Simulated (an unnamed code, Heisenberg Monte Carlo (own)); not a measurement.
# From J_ij to an ordering temperature, by hand: BaMn2As2

Given the computed couplings of BaMn2As2, work out by hand what they imply, and check the program's own numbers.

Calculated with the unnamed code; PBEsol; plane-wave spin-polarised DFT, collinear, PAW, exchange couplings from one run's states; PAW set soft_1.

Experimental background.

For BaMn2As2, tetragonal ThCr2Si2-type (solid-state synthesised polycrystal), “Nature of the Magnetic Order in BaMn2As2” (2009, arxiv:0907.4094) gives, by neutron powder diffraction, power-law fit of ordered moment: ordering temperature (Neel temperature) 625 ± 1 K [from a power-law fit to the ordered moment versus temperature].

In doubt: couplings from runs with rigid moments are approximate, which bears on exchange couplings and what follows from them.

**1. The structure**

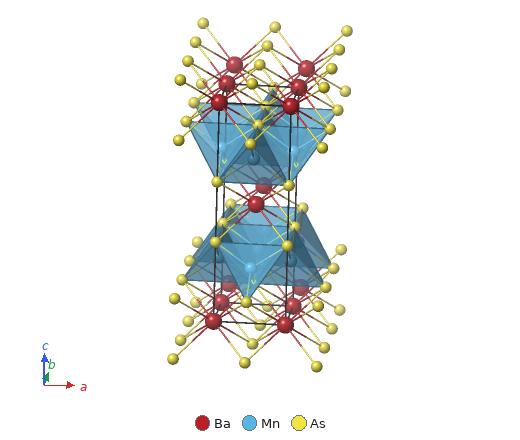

Start, viewed slightly off an axis; barium red, manganese blue, arsenic yellow. 1×2×1 cells are drawn. This picture shows the conventional cell, with its axes. Some periodic images of atoms are drawn too.

**2. Given**

The input, input.yaml:

```yaml
crystal:
  lattice:
    - [-2.1318397545, 2.1318397545, 6.6904855244]
    - [2.1318397545, -2.1318397545, 6.6904855244]
    - [2.1318397545, 2.1318397545, -6.6904855244]
  atoms:
    - { symbol: Ba, position: [0.0, 0.0, 0.0] }
    - { symbol: Mn, position: [0.75, 0.25, 0.5], spin: 3.7 }
    - { symbol: Mn, position: [0.25, 0.75, 0.5], spin: -3.7 }
    - { symbol: As, position: [0.63807672, 0.63807672, 0.0] }
    - { symbol: As, position: [0.36192328, 0.36192328, 0.0] }
magnetization:
  spin_polarized: true
kpoints:
  mp_grid: { grid: [14, 14, 14] }
  band_path:
    path:
      - [0.0, 0.0, 0.0]
      - [0.0, 0.0, 0.5]
      - [0.25, 0.25, 0.25]
      - [0.0, 0.5, 0.0]
      - [0.0, 0.0, 0.0]
      - [0.5, 0.5, -0.5]
      - [0.2753824682, 0.7246175318, -0.2753824682]
    npoints: 11
hamiltonian:
  xc: pbesol
  pseudopotentials: { kind: paw, paw: { folder: soft_1 }, xc_functional: pbe }
scf:
  occupations: { method: fermi_dirac, width: 0.1 }
  lower_state_search: "off"
output:
  write_bands: true
  eigenstates:
    nscf_kmesh: { grid: [14, 14, 14] }
    top_band: c70
    exchange_couplings: { magnetic: [{ species: Mn }] }
checkpoint:
  read: ground.run
```

Run with:

```
dft run input.yaml --threads 4 --pin off --max-ram 8192MiB --backend cpu --events-out ev --progress --plain --runs-dir out
```

Numbers of over 12 decimals in the logs are rounded to 6 here.

The program printed:

```text
[...]
k-point 0 ↑: bands = [... 31 lower, 7.8019, 9.6156, 9.6156, 9.8678, 10.4248, 10.4870, 11.2089, 11.3760, ... 8 higher]
  k-point 1 ↑: bands = [... 31 lower, 7.8096, 9.3880, 9.3904, 9.8631, 10.5405, 10.5824, 11.2022, 11.5497, ... 8 higher]
  k-point 2 ↑: bands = [... 31 lower, 7.7999, 9.0098, 9.0258, 9.8013, 10.5779, 10.7993, 11.2065, 11.5326, ... 8 higher]
  k-point 243 ↓: bands = [... 31 lower, 8.0169, 8.5929, 9.6526, 9.6526, 10.1729, 10.2234, 11.2127, 11.5231, ... 8 higher]
[key lines of the parts left out:]
SCF converged after 3 iterations
Magnetization: -0.0000 μB (35.0000 up, 35.0000 down)
Free energy (F): -23228.998630 eV
Fermi energy:    9.981408 eV
```

It took 8.1 min on 4 threads of Arm Neoverse V1, shared host; peak memory 3.4 GiB.

No rotation is typed; constrained moments failed or did not fit here, and the run fell back to rigid ones.

This run about the antiferromagnetic state, at rigid moments, gave the couplings below. The convention is E = −Σ J_ij e_i·e_j over ordered pairs of unit vectors, so every pair counts twice and J > 0 favours parallel moments. The Mn atoms that carry the moments see the same couplings, so one of them stands for all; s is +1 for neighbours whose moment is parallel in this state and −1 for opposed ones.

| distance (Å) | neighbours z | s | J (meV) |
| --- | --- | --- | --- |
| 3.01 | 4 | -1 | -47 |
| 4.26 | 4 | +1 | -14.7 |
| 6.03 | 4 | +1 | 1.1 |
| 6.69 | 2 | -1 | -3.95 |
| 6.74 | 8 | -1 | 0.85 |

Shells beyond 6.74 Å are left out: from this cut on the running sum stays, over the next shells, within 2.5 % of the sum out to 11.3 Å, so closeness to the program's value is partly built in; the exercise shows the formula.

**3. Mean-field temperature**

Replace the neighbours of one spin by their thermal mean, ⟨e_j⟩ = s_j m ẑ. Since each pair enters the energy twice, the spin feels E = −h e_z with h = 2 J₀ m and J₀ = Σ z s J. A classical unit vector in this field has m = L(h/k_BT), and the Langevin function starts as L(x) ≈ x/3. A solution with m ≠ 0 first appears where 2 J₀/(3 k_BT) = 1.

| distance (Å) | z × s × J | term (meV) | running J₀ (meV) | 2 J₀/3k_B (K) |
| --- | --- | --- | --- | --- |
| 3.01 | 4 × (-1) × (-47) | 188 | 188 | 1454 |
| 4.26 | 4 × (+1) × (-14.7) | -58.8 | 129 | 1000 |
| 6.03 | 4 × (+1) × (1.1) | 4.4 | 134 | 1034 |
| 6.69 | 2 × (-1) × (-3.95) | 7.9 | 142 | 1095 |
| 6.74 | 8 × (-1) × (0.85) | -6.8 | 135 | 1042 |

With k_B = 0.08617 meV/K: T = 2 × 134.7 / (3 × 0.08617) = 1042 K. The program, summing all shells, gives 1054 K.

**4. Energies of other orders**

The energy of a collinear order is −Σ z s J a spin, with the signs s of that order. Summed by program over every pair out to 11.3 Å, against the free energies of self-consistent runs at a smearing of 0.1 eV (meV a magnetic atom, above «antiferro +−»; q in fractions of the reciprocal vectors of the smallest cell):

| typed order | from the couplings | self-consistent | largest moment (μB) |
| --- | --- | --- | --- |
| antiferro q=(0,0,1/2) +−+− | 75.7 | 126 | 3.67 |
| antiferro q=(0,1/2,0) +−+− | 143 | 164 | 3.65 |
| ferro ++ | 376 | 348 | 3.59 |

**5. Results**

| Item | Value |
| --- | --- |
| J₀ from the table | 135 meV |
| mean-field temperature by hand | 1042 K |
| mean-field temperature of the program | 1054 K |

What this shows: The table gives J₀ = 135 meV and a mean-field temperature of 1042 K, 1.1 % from the program's value. Summed by distance, the neighbours at 3.01 Å support the order most, with 188 meV. The negative terms, 2 of 5, work against the order and lower J₀ by 65.6 meV together. The couplings miss the energies of the other orders by up to 40 %; leaving out the last 1 Å of pairs moves the sums by up to 1.82 meV. Fluctuations lower the estimate: 404 K by Tyablikov, 499 K by Monte Carlo (own code), smoothed heat-capacity peak and 547 K by its susceptibility peak, against 1054 K in mean field.

What this leaves open: The temperatures are classical; quantum spins would order higher, so which level comes nearest to experiment can rest on a cancellation. On simple test lattices, Monte Carlo cells of this size put the heat-capacity peak about 5 % under the transition. In sibling runs with other settings (strain; 5 of 5 at rigid moments) the mean-field temperature, where this order stays the lowest by its couplings, runs from 922 to 1072 K. This exercise is set only for crystals whose listed pairs give the program's mean-field value within 4 %, so that agreement is no test of the method. Temperatures are for classical spins of fixed length. Couplings at rigid moments can miss size and sign. The cell is a computed entry of a database, at its computed volume; whether it is the phase that this substance takes at low temperature was not checked, so the results belong to this structure alone. The program's own search for lower states was off in the run that this rests on.

Comparison with the measured values:

```
                quantity  measured  mean field, by hand      Tyablikov  Monte Carlo (own code), smoothed heat-capacity peak  its susceptibility peak
ordering temperature (K)       625       1042 (+66.7 %)  404 (-35.4 %)                                        499 (-20.2 %)            547 (-12.5 %)
```

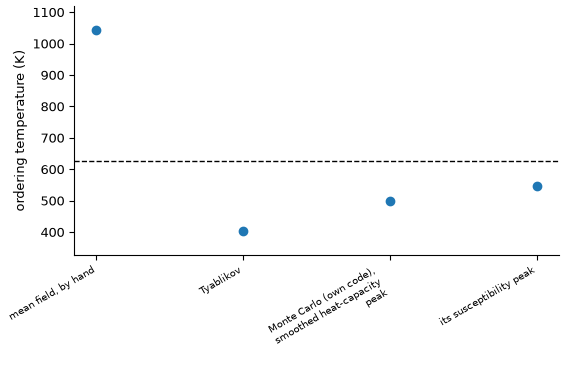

The ordering temperature by level; the dashed line is the measured value.

Measured values from arxiv:0907.4094 (2009).

How well it matches: For the ordering temperature, of the levels listed nearest comes its susceptibility peak (-12.5 %) and farthest mean field, by hand (+66.7 %). No cell relaxation is part of this session.

[Logs and program files are shortened in this print: banners, set-up blocks, solver, clock and traceback lines can be left out without a mark of their own.]

[Logs are printed without paths, hosts, clocks, repeated set-up lines and the standing remarks that a program may print on its own settings, such as how far it seeks lower states.]

[Hosts, paths, dates, database ids (printed as entryN), source tags and the programs' standing remarks are cut or masked in the printed files.]

[Where a cell is said to come from a database of computed structures, the database is the Materials Project.]
